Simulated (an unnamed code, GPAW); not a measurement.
# Optical spectrum of Au3SeI (model structure), level by level, part 2 of 2

Aim: to see which settings the spectrum of Au3SeI (model structure) depends on, and what each costs. The cell was made here by substitution or stacking, whether or not such a phase is known. It was built so: All Ag replaced by Au and S replaced by Se in the Pm-3m structure of Ag3SI. The cell is first relaxed with the unnamed code.

GPAW 26.7.0; DFT, PBE, plane-wave PAW (GPAW data sets), scalar-relativistic, RPA, optical limit.

So far. Step 3 (Ground state): There are states at the Fermi level within the smearing, so the occupations stay smeared and the carriers get a Drude term. Step 6 (Fewer bands): The most distinct maxima of the Im ε (base run) lie at 1.08, 1.88, 3.22 and 5.37 eV, the highest at 1.08 eV.

## 8. A changed input

In this try the input is made faulty on purpose, to show what that does.

This step: DFT, PBE, plane-wave PAW (GPAW data sets), scalar-relativistic, linear-response TDDFT with the alda2 kernel, optical limit (GPAW 26.7.0).

df.py reads:

```python
from gpaw.response.df import DielectricFunction

df = DielectricFunction('full.gpw', frequencies={'type': 'nonlinear', 'domega0': 0.03, 'omega2': 8},
                        ecut=30,
                        eta=0.2,
                        nbands=66,
                        rate=0.05,
                        txt='df.txt')
for direction in ['x']:
    df.get_dielectric_function(xc='ALDA2', direction=direction, filename=f'df_{direction}.csv')
```

Started as:

```bash
$ OMP_NUM_THREADS=1 python df.py
```

Numbers of over 12 decimals in the logs are rounded to 6 here.

The log of the run:

```text
Using integrator: PointIntegrator
NonLinearFrequencyDescriptor(from 0.000 to 40.815 eV, 438 points)
Nonperiodic BCs:  [False False False]
Using integrator: PointIntegrator
NonLinearFrequencyDescriptor(from 0.000 to 40.815 eV, 438 points)
Nonperiodic BCs:  [False False False]
Using integrator: PointIntegrator

Calculating chi0 body with:
    Ground state adapter containing:
    Number of spins: 1
    Number of kpoints: 216
    Number of irreducible kpoints: 20
    Number of completely occupied states: 20
    Number of partially occupied states: 26

    Linear response parametrization:
    q_c: [0.0, 0.0, 0.0]
    Number of frequency points: 438
    Planewave cutoff: 30.0
    Number of bands: 66
    Number of planewaves: 57
    Broadening (eta): 0.2

Integrating chi0 body.

Symmetries of q_c:
    Direct symmetries (Uq -> q): 48
    Indirect symmetries (TUq -> q): 0
In total 48 allowed symmetries.

20 groups of equivalent kpoints. 90.740741% reduction.

Integral kind: spectral function

Calculating chi0 optical extensions with:
    Ground state adapter containing:
    Number of spins: 1
    Number of kpoints: 216
    Number of irreducible kpoints: 20
    Number of completely occupied states: 20
    Number of partially occupied states: 26

    Linear response parametrization:
    Number of frequency points: 438
    Planewave cutoff: 30.0
    Number of bands: 66
    Number of planewaves: 57
    Broadening (eta): 0.2
Integrating chi0 head and wings.

Symmetries of q_c:
    Direct symmetries (Uq -> q): 48
    Indirect symmetries (TUq -> q): 0
In total 48 allowed symmetries.

20 groups of equivalent kpoints. 90.740741% reduction.

Integral kind: spectral function wings

Calculating drude chi0 with:
    Number of frequency points:438
    Plasma frequency decay rate: 0.05 eV

    Ground state adapter containing:
    Number of spins: 1
    Number of kpoints: 216
    Number of irreducible kpoints: 20
    Number of completely occupied states: 20
    Number of partially occupied states: 26

Symmetries of q_c:
    Direct symmetries (Uq -> q): 48
    Indirect symmetries (TUq -> q): 0
In total 48 allowed symmetries.

20 groups of equivalent kpoints. 90.740741% reduction.

Integral kind: intraband
Plasma frequency:
[[1.28+0.j 0.  -0.j 0.  +0.j]
 [0.  -0.j 1.28+0.j 0.  +0.j]
 [0.  +0.j 0.  +0.j 1.28+0.j]]

--- standard output ---
[traceback left out]
AssertionError
```

The run ended with an error.

The fault put into the input: a kernel that the program lacks.

The cure is a kernel that the program knows, such as RPA or ALDA.

## 9. Local-field cutoff, 20 eV

The size of the dielectric matrix is changed.

This step: DFT, PBE, plane-wave PAW (GPAW data sets), scalar-relativistic, RPA, optical limit (GPAW 26.7.0).

df.py reads:

```python
from gpaw.response.df import DielectricFunction

df = DielectricFunction('full.gpw', frequencies={'type': 'nonlinear', 'domega0': 0.03, 'omega2': 8},
                        ecut=20,
                        eta=0.2,
                        nbands=66,
                        rate=0.05,
                        txt='df.txt')
for direction in ['x']:
    df.get_dielectric_function(xc='RPA', direction=direction, filename=f'df_{direction}.csv')
```

Started as:

```bash
$ OMP_NUM_THREADS=1 python df.py
```

The log of the run:

```text
Using integrator: PointIntegrator
NonLinearFrequencyDescriptor(from 0.000 to 40.815 eV, 438 points)
Nonperiodic BCs:  [False False False]
Using integrator: PointIntegrator
NonLinearFrequencyDescriptor(from 0.000 to 40.815 eV, 438 points)
Nonperiodic BCs:  [False False False]
Using integrator: PointIntegrator

Calculating chi0 body with:
    Ground state adapter containing:
    Number of spins: 1
    Number of kpoints: 216
    Number of irreducible kpoints: 20
    Number of completely occupied states: 20
    Number of partially occupied states: 26

[...]
Integral kind: spectral function wings

Calculating drude chi0 with:
    Number of frequency points:438
    Plasma frequency decay rate: 0.05 eV

    Ground state adapter containing:
    Number of spins: 1
    Number of kpoints: 216
    Number of irreducible kpoints: 20
    Number of completely occupied states: 20
    Number of partially occupied states: 26

Symmetries of q_c:
    Direct symmetries (Uq -> q): 48
    Indirect symmetries (TUq -> q): 0
In total 48 allowed symmetries.

20 groups of equivalent kpoints. 90.740741% reduction.

Integral kind: intraband
Plasma frequency:
[[1.28+0.j 0.  +0.j 0.  +0.j]
 [0.  +0.j 1.28+0.j 0.  +0.j]
 [0.  +0.j 0.  +0.j 1.28+0.j]]
```

The local-field cutoff is low, so local fields may not be converged.

The Im ε has structure finer than the step of the table below, so its rows give means over 1 eV, whole bins alone (the curve runs from 0.305 to 15.0 eV). Peaks (eV: height): base run 1.1: 12.9, 1.9: 12.7, 3.2: 8.97, 5.4: 6.81; local-field cutoff, 20 eV 1.1: 12.9, 1.8: 12.7, 3.2: 9.06, 5.4: 7.10.

The runs together. Im ε against photon energy; means over each step:

```csv
photon energy (eV),base run,"local-field cutoff, 20 eV"
1,10.8,10.8
2,12.3,12.2
3,8.42,8.39
4,7.07,7.10
5,6.07,6.27
6,5.51,5.66
7,4.07,4.12
8,2.27,2.36
9,1.52,1.58
10,1.50,1.56
11,1.34,1.40
12,1.08,1.13
13,1.02,1.07
14,1.05,1.09
```

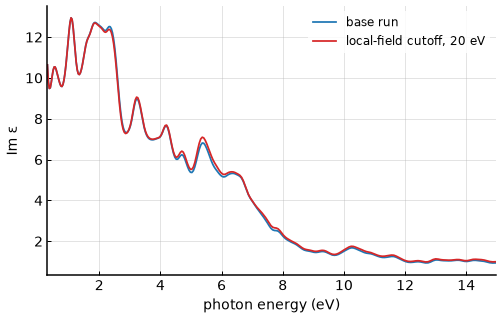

Im ε, plotted against photon energy.

## 10. Summary of results

The carriers' damping of 0.05 eV is typed, not computed; it shapes the response at the lowest energies. Spin-orbit coupling is left out although heavy atoms are present. The cell grew by 19 % in the relaxation, which can come from the guessed start or, where layers or molecules are weakly bound, from the missing dispersion term; a larger cell lowers ε. In this version of GPAW the matrix elements of the optical limit are incomplete, which can lower ε − 1 by up to a tenth where first-row anions or d states rule, and shift it by more in d metals. GPAW's carrier term has the form −ωp²/(ω + i·rate)², which damps like twice the rate and fails at low energy, so the curves leave the lowest energies out. In the base run the sum runs over mesh points 0.21 Å⁻¹ apart with no interpolation, so peaks are partly noise of the mesh, and the Drude plasma energy, a sum over the Fermi surface, isn't converged.

[Machine, clock and banner lines and Python warnings are left out of the logs.]

[Logs are printed without paths, hosts, clocks, repeated set-up lines and the standing remarks that a program may print on its own settings, such as how far it seeks lower states.]

[Hosts, paths, dates, database ids (printed as entryN), source tags and the programs' standing remarks are cut or masked in the printed files.]
